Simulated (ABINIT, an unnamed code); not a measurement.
# RbCaH3 (Pm-3m): the gap against temperature, part 3 of 6

How much does zero-point motion change the gap of RbCaH3 (Pm-3m)?

ABINIT 10.8.3; DFT LDA, scalar-relativistic, plane waves, PseudoDojo norm-conserving pseudopotentials.

So far, gap on the k-mesh (eV): step 2 (a first look) 2.93; step 5 (bands at fixed density, cell volume -9.6 %, occupations fixed) 2.83. The relaxed cell has a = 4.397 Å (conventional setting).

## 8. Interpolated phonon bands

anaddb transforms the dynamical matrices to force constants, with the dipole-dipole part treated apart, and back along the path; points of the mesh come back as solved, but for the sum rule and, in polar crystals, the LO-TO term at Γ; the rest is interpolation.

Input file anaddb.abi:

```
ddb_filepath "all_DDB"
output_file "anaddb.abo"
outdata_prefix "anaddb"
ifcflag 1
ngqpt 2 2 2
nqshft 1
q1shft 0.0 0.0 0.0
asr 1
chneut 1
dipdip 1
dipquad 0
quadquad 0
enunit 0
eivec 0
nph1l 62
qph1l 
    0.0 5.0d-06 0.0 1.0
    0.0 0.05 0.0 1.0
    0.0 0.1 0.0 1.0
    0.0 0.15 0.0 1.0
    0.0 0.2 0.0 1.0
    0.0 0.25 0.0 1.0
    0.0 0.3 0.0 1.0
    0.0 0.35 0.0 1.0
    0.0 0.4 0.0 1.0
    0.0 0.45 0.0 1.0
    0.0 0.5 0.0 1.0
    0.05 0.5 0.0 1.0
    0.1 0.5 0.0 1.0
    0.15 0.5 0.0 1.0
    0.2 0.5 0.0 1.0
    0.25 0.5 0.0 1.0
    0.3 0.5 0.0 1.0
    0.35 0.5 0.0 1.0
    0.4 0.5 0.0 1.0
    0.45 0.5 0.0 1.0
    0.5 0.5 0.0 1.0
    0.45 0.45 0.0 1.0
    0.4 0.4 0.0 1.0
    0.35 0.35 0.0 1.0
    0.3 0.3 0.0 1.0
    0.25 0.25 0.0 1.0
    0.2 0.2 0.0 1.0
    0.15 0.15 0.0 1.0
    0.1 0.1 0.0 1.0
    0.05 0.05 0.0 1.0
    5.0d-06 5.0d-06 5.0d-06 1.0
    0.05 0.05 0.05 1.0
    0.1 0.1 0.1 1.0
    0.15 0.15 0.15 1.0
    0.2 0.2 0.2 1.0
    0.25 0.25 0.25 1.0
    0.3 0.3 0.3 1.0
    0.35 0.35 0.35 1.0
    0.4 0.4 0.4 1.0
    0.45 0.45 0.45 1.0
    0.5 0.5 0.5 1.0
    0.45 0.5 0.45 1.0
    0.4 0.5 0.4 1.0
    0.35 0.5 0.35 1.0
    0.3 0.5 0.3 1.0
    0.25 0.5 0.25 1.0
    0.2 0.5 0.2 1.0
    0.15 0.5 0.15 1.0
    0.1 0.5 0.1 1.0
    0.05 0.5 0.05 1.0
    0.0 0.5 0.0 1.0
    0.5 0.5 0.5 1.0
    0.5 0.5 0.45 1.0
    0.5 0.5 0.4 1.0
    0.5 0.5 0.35 1.0
    0.5 0.5 0.3 1.0
    0.5 0.5 0.25 1.0
    0.5 0.5 0.2 1.0
    0.5 0.5 0.15 1.0
    0.5 0.5 0.1 1.0
    0.5 0.5 0.05 1.0
    0.5 0.5 0.0 1.0
```

Input file mrgddb.in:

```
all_DDB
merged
4
dfpt_gammao_DS2_DDB
dfpt_qo_DS1_DDB
dfpt_qo_DS2_DDB
dfpt_qo_DS3_DDB
```

On the command line:

```console
$ mrgddb < mrgddb.in > mrgddb.log
$ OMP_NUM_THREADS=1 anaddb anaddb.abi > anaddb.log
```

anaddb.abo, the main output file:

```text
[banners, grids, parts of the stress and lines that vanish by symmetry left out]
-outvars_anaddb: echo values of input variables ----------------------

 Flags :
[...]
Dielectric Tensor and Effective Charges
[...]
Effective charge tensors after
[...]
Phonon wavevector (reduced coordinates) :  0.00000  0.00001  0.00000
 Phonon energies in Hartree :
[...]
Phonon frequencies in cm-1    :
-  0.000000E+00  0.000000E+00  0.000000E+00  1.082602E+02  1.082602E+02
-  1.185973E+02  3.477926E+02  3.477926E+02  3.477926E+02  4.044858E+02
-  4.044858E+02  6.413934E+02  1.206325E+03  1.206325E+03  1.290795E+03
[...]
Phonon wavevector (reduced coordinates) :  0.00000  0.05000  0.00000
 Phonon energies in Hartree :
[...]
Phonon frequencies in cm-1    :
-  1.026037E+01  1.026037E+01  1.896452E+01  1.082939E+02  1.082939E+02
-  1.205445E+02  3.492801E+02  3.492801E+02  3.497898E+02  4.050654E+02
-  4.050654E+02  6.420722E+02  1.206308E+03  1.206308E+03  1.291348E+03
[...]
Phonon wavevector (reduced coordinates) :  0.00000  0.10000  0.00000
 Phonon energies in Hartree :
[...]
Phonon frequencies in cm-1    :
-  2.013186E+01  2.013186E+01  3.622284E+01  1.083739E+02  1.083739E+02
-  1.263103E+02  3.535716E+02  3.535716E+02  3.555206E+02  4.067467E+02
-  4.067467E+02  6.440425E+02  1.206259E+03  1.206259E+03  1.292955E+03
[...]
Phonon wavevector (reduced coordinates) :  0.00000  0.15000  0.00000
 Phonon energies in Hartree :
[...]
Phonon frequencies in cm-1    :
-  2.928985E+01  2.928985E+01  5.058760E+01  1.084460E+02  1.084460E+02
-  1.354652E+02  3.601802E+02  3.601802E+02  3.642621E+02  4.093634E+02
-  4.093634E+02  6.471122E+02  1.206183E+03  1.206183E+03  1.295468E+03
[...]
Phonon wavevector (reduced coordinates) :  0.00000  0.20000  0.00000
 Phonon energies in Hartree :
[...]
Phonon frequencies in cm-1    :
-  3.750798E+01  3.750798E+01  6.176818E+01  1.084450E+02  1.084450E+02
-  1.469320E+02  3.683754E+02  3.683754E+02  3.749785E+02  4.126594E+02
[...]
Phonon wavevector (reduced coordinates) :  0.00000  0.25000  0.00000
 Phonon energies in Hartree :
[...]
Phonon frequencies in cm-1    :
[...]
Phonon wavevector (reduced coordinates) :  0.00000  0.30000  0.00000
 Phonon energies in Hartree :
[...]
Phonon frequencies in cm-1    :
[...]
Phonon wavevector (reduced coordinates) :  0.00000  0.35000  0.00000
 Phonon energies in Hartree :
[...]
Phonon frequencies in cm-1    :
[...]
Phonon wavevector (reduced coordinates) :  0.00000  0.40000  0.00000
 Phonon energies in Hartree :
[...]
Phonon frequencies in cm-1    :
[...]
Phonon wavevector (reduced coordinates) :  0.00000  0.45000  0.00000
 Phonon energies in Hartree :
[...]
Phonon frequencies in cm-1    :
[...]
Phonon wavevector (reduced coordinates) :  0.00000  0.50000  0.00000
 Phonon energies in Hartree :
[...]
Phonon frequencies in cm-1    :
[...]
Phonon wavevector (reduced coordinates) :  0.05000  0.50000  0.00000
 Phonon energies in Hartree :
[...]
Phonon frequencies in cm-1    :
[...]
Phonon wavevector (reduced coordinates) :  0.10000  0.50000  0.00000
 Phonon energies in Hartree :
[...]
Phonon frequencies in cm-1    :
[...]
Phonon wavevector (reduced coordinates) :  0.15000  0.50000  0.00000
 Phonon energies in Hartree :
[...]
Phonon frequencies in cm-1    :
[...]
Phonon frequencies in cm-1    :
[...]
Phonon wavevector (reduced coordinates) :  0.25000  0.25000  0.25000
 Phonon energies in Hartree :
[...]
Phonon frequencies in cm-1    :
[...]
-  1.704002E+02  3.051162E+02  3.293801E+02  3.293801E+02  5.197009E+02
-  5.197009E+02  6.514288E+02  1.214349E+03  1.214349E+03  1.323946E+03
  Phonon wavevector (reduced coordinates) :  0.30000  0.30000  0.30000
 Phonon energies in Hartree :
[...]
Phonon frequencies in cm-1    :
-  6.506897E+01  6.506897E+01  6.619868E+01  1.773504E+02  1.773504E+02
-  1.879002E+02  2.748401E+02  2.966223E+02  2.966223E+02  5.505764E+02
-  5.505764E+02  6.425337E+02  1.217111E+03  1.217111E+03  1.336635E+03
  Phonon wavevector (reduced coordinates) :  0.35000  0.35000  0.35000
 Phonon energies in Hartree :
[...]
Phonon frequencies in cm-1    :
-  6.568094E+01  6.682641E+01  6.682641E+01  1.872582E+02  1.872582E+02
[...]
Phonon wavevector (reduced coordinates) :  0.40000  0.40000  0.40000
 Phonon energies in Hartree :
[...]
Phonon frequencies in cm-1    :
[...]
Phonon wavevector (reduced coordinates) :  0.45000  0.45000  0.45000
 Phonon energies in Hartree :
[...]
Phonon frequencies in cm-1    :
[...]
Phonon wavevector (reduced coordinates) :  0.50000  0.50000  0.50000
 Phonon energies in Hartree :
[...]
Phonon wavevector (reduced coordinates) :  0.50000  0.50000  0.05000
 Phonon energies in Hartree :
[...]
Phonon frequencies in cm-1    :
[...]
Phonon wavevector (reduced coordinates) :  0.50000  0.50000  0.00000
 Phonon energies in Hartree :
[...]
Phonon frequencies in cm-1    :
[...]
-  2.030157E+02  2.030157E+02  4.513232E+02  4.513232E+02  4.626425E+02
-  4.626425E+02  6.741796E+02  1.204675E+03  1.222466E+03  1.347352E+03
-
```

Read from the output:

| Item | Value |
| --- | --- |
| lowest frequency on the path | 0 cm⁻¹ |

Anaddb, dipole-dipole term. Phonon branches along the path, in cm⁻¹:

```tsv
point	branch 1	branch 2	branch 3	branch 4	branch 12	branch 13	branch 14	branch 15
Γ	0	0	0	108	641	1206	1206	1291
X	62	62	87	107	669	1206	1206	1314
M	60	64	64	126	674	1205	1222	1347
Γ	0	0	0	108	641	1206	1206	1291
R	69	69	69	147	603	1222	1222	1366
X	62	62	87	107	669	1206	1206	1314
jump to R	69	69	69	147	603	1222	1222	1366
M	60	64	64	126	674	1205	1222	1347
```

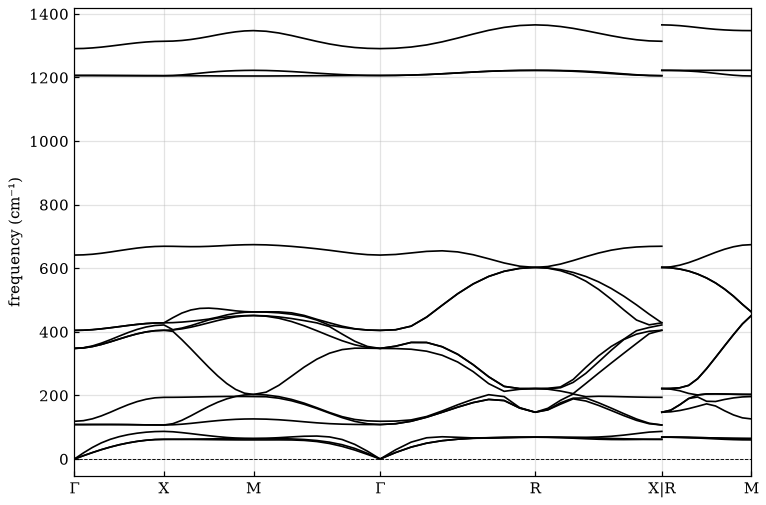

Phonon branches along the path.

All branches are real along the path.

## 9. Density of states

Sums over the zone need many more wavevectors than were solved, so the interpolation is sampled on a dense mesh.

Input file anaddb.abi:

```
ddb_filepath "all_DDB"
output_file "anaddb.abo"
outdata_prefix "anaddb"
ifcflag 1
ngqpt 2 2 2
nqshft 1
q1shft 0.0 0.0 0.0
asr 1
chneut 1
dipdip 1
dipquad 0
quadquad 0
prtdos 2
ng2qpt 10 10 10
dosdeltae 4.5563e-06
ntemper 11
temperinc 100.0
tempermin 0.0
```

On the command line:

```console
$ OMP_NUM_THREADS=1 anaddb anaddb.abi > anaddb.log
```

anaddb.abo, the main output file:

```text
-outvars_anaddb: echo values of input variables ----------------------

 Flags :
     ifcflag         1
 Miscellaneous information :
         asr         1
 Interatomic Force Constants Inputs :
      dipdip         1
     dipquad         0
    quadquad         0
      ifcana         0
      ifcout         0
 Description of grid 1 :
        brav         1
       ngqpt         2         2         2
      nqshft         1
      q1shft
                     0.00000000E+00  0.00000000E+00  0.00000000E+00
 Phonon DOS information :
   dosdeltae  4.55630000E-06
    dossmear  4.55633525E-06
 Description of grid 2 (Fourier interp. or BZ sampling):
      ng2qpt        10        10        10
      ngrids         4
      q2shft         0.00000000E+00  0.00000000E+00  0.00000000E+00

================================================================================

 read the DDB information and perform some checks

  ==== Info on the Cryst% object ====
 Real(R)+Recip(G) space primitive vectors, cartesian coordinates (Bohr,Bohr^-1):
 R(1)=  8.3095794  0.0000000  0.0000000  G(1)=  0.1203430  0.0000000  0.0000000
 R(2)=  0.0000000  8.3095794  0.0000000  G(2)=  0.0000000  0.1203430  0.0000000
 R(3)=  0.0000000  0.0000000  8.3095794  G(3)=  0.0000000  0.0000000  0.1203430
 Unit cell volume ucvol=  5.7376906E+02 bohr^3
 Angles (23,13,12)=  9.00000000E+01  9.00000000E+01  9.00000000E+01 degrees
 Time-reversal symmetry is present
 Reduced atomic positions [iatom, xred, symbol]:
    1)    0.0000000  0.0000000  0.0000000  Rb
    2)    0.5000000  0.5000000  0.5000000  Ca
    3)    0.0000000  0.5000000  0.5000000   H
    4)    0.5000000  0.0000000  0.5000000   H
    5)    0.5000000  0.5000000  0.0000000   H

 DDB file with 4 blocks has been read.

================================================================================

 Dielectric Tensor and Effective Charges

 anaddb : Zero the imaginary part of the Dynamical Matrix at Gamma,
   and impose the ASR on the effective charges

 The violation of the charge neutrality conditions
 by the effective charges is as follows :
    atom        electric field
 displacement     direction
       1               1       -0.008294        0.000000
       1               2        0.000000        0.000000
       1               3        0.000000        0.000000
       2               1        0.000000        0.000000
       2               2       -0.008294        0.000000
       2               3        0.000000        0.000000
       3               1        0.000000        0.000000
       3               2        0.000000        0.000000
       3               3       -0.008294        0.000000

 Effective charge tensors after
 imposition of the charge neutrality (if requested by user),
 and eventual restriction to some part :
   atom    displacement
         1         1    1.091045E+00    0.000000E+00    0.000000E+00
         1         2    0.000000E+00    1.091045E+00    0.000000E+00
         1         3    0.000000E+00    0.000000E+00    1.091045E+00
         2         1    1.743795E+00    0.000000E+00    0.000000E+00
         2         2    0.000000E+00    1.743795E+00    0.000000E+00
         2         3    0.000000E+00    0.000000E+00    1.743795E+00
         3         1   -1.070166E+00    0.000000E+00    0.000000E+00
         3         2    0.000000E+00   -8.823367E-01    0.000000E+00
         3         3    0.000000E+00    0.000000E+00   -8.823367E-01
         4         1   -8.823367E-01    0.000000E+00    0.000000E+00
         4         2    0.000000E+00   -1.070166E+00    0.000000E+00
         4         3    0.000000E+00    0.000000E+00   -8.823367E-01
         5         1   -8.823367E-01    0.000000E+00    0.000000E+00
         5         2    0.000000E+00   -8.823367E-01    0.000000E+00
         5         3    0.000000E+00    0.000000E+00   -1.070166E+00
 Now, the imaginary part of the dynamical matrix is zeroed

================================================================================

 Calculation of the interatomic forces

       Homogeneous q point set in the B.Z.
 Grid q points  :        8
  1)   0.00000000E+00  0.00000000E+00  0.00000000E+00
  2)   5.00000000E-01  0.00000000E+00  0.00000000E+00
  3)   0.00000000E+00  5.00000000E-01  0.00000000E+00
  4)   5.00000000E-01  5.00000000E-01  0.00000000E+00
  5)   0.00000000E+00  0.00000000E+00  5.00000000E-01
  6)   5.00000000E-01  0.00000000E+00  5.00000000E-01
  7)   0.00000000E+00  5.00000000E-01  5.00000000E-01
  8)   5.00000000E-01  5.00000000E-01  5.00000000E-01

 The interatomic forces have been obtained

================================================================================

 Calculation of phonon density of states

 Average speed of sound partial sums:     0.1393019077E-02 (at units)
-                                   =           3.0475 [km/s]

 Debye frequency from partial sums:     0.6534238923E-03 (Ha)
-                                 =     0.4299322677E+01 (THz)
-Debye temperature from partial sums:     0.2063349458E+03 (K)

 Average speed of sound:     0.1488196707E-02 (at units)
-                      =           3.2557 [km/s]

 Debye frequency from DOS:     0.6980688931E-03 (Ha)
-                        =     0.4593072671E+01 (THz)
-Debye temperature from DOS:     0.2204327220E+03 (K)

-
```

This step gave:

| Quantity | Value |
| --- | --- |
| share of modes beyond 3i cm⁻¹ on the dense interpolated mesh | 0 |
| zero-point energy per atom | 87.66 meV |
| heat capacity at 300 K | 17.07 J/(mol atoms K) |
| vibrational entropy at 300 K | 22.22 J/(mol atoms K) |

The phonon density of states has structure finer than the step of the table below, so its rows give means over 100 cm⁻¹, whole bins alone (the curve runs from -30 to 1392 cm⁻¹). Peaks (cm⁻¹: height): 60.0: 0.147, 195.0: 0.0566, 393.0: 0.0248, 663.0: 0.0491, 1212.0: 0.101, 1320.0: 0.0218.

Tetrahedra. The phonon density of states by wavenumber; means over each step:

```tsv
wavenumber (cm⁻¹)	phonon density of states (1/cm⁻¹/cell)
100	0.0387
200	0.0220
300	0.0109
400	0.0204
500	0.0124
600	0.00553
700	0.00740
800	0
900	0
1000	0
1100	0
1200	0.0196
1300	0.00902
```

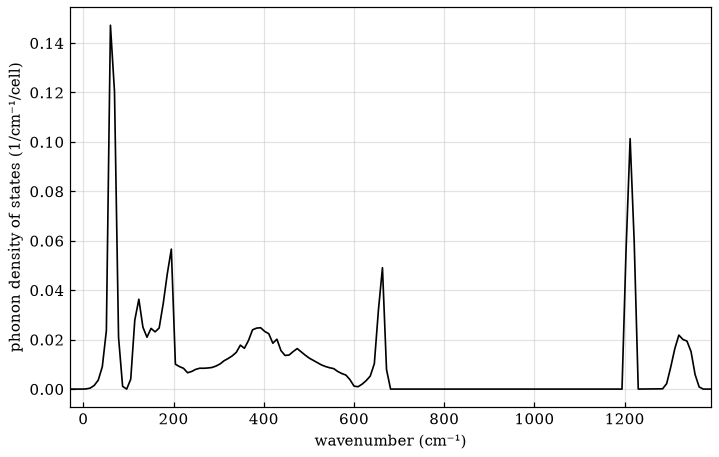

Phonon density of states, plotted against wavenumber.

Harmonic thermodynamic functions per atom, summed over the density of states scaled to three modes an atom; melting is ignored. Thermodynamic functions:

```tsv
T (K)	F_vib (meV/atom)	S (J/mol-atom/K)	C_V (J/mol-atom/K)
0	87.66	0	0
50	87.15	3.046	5.016
100	84.3	7.865	9.067
200	71.82	15.88	14.15
300	51.96	22.22	17.07
400	26.16	27.41	19.03
500	-4.59	31.82	20.43
600	-39.59	35.63	21.43
700	-78.3	39	22.16
800	-120.3	41.99	22.7
900	-165.2	44.69	23.11
1000	-212.8	47.14	23.41
```

At 300 K the heat capacity has reached 68 % of the Dulong-Petit value.

[end of part 3 of 6]

[Host names and launcher messages were left out of these logs when they were recorded.]

[Logs are printed without paths, hosts, clocks, repeated set-up lines and the standing remarks that a program may print on its own settings, such as how far it seeks lower states.]

[Hosts, paths, dates, database ids (printed as entryN), source tags and the programs' standing remarks are cut or masked in the printed files.]
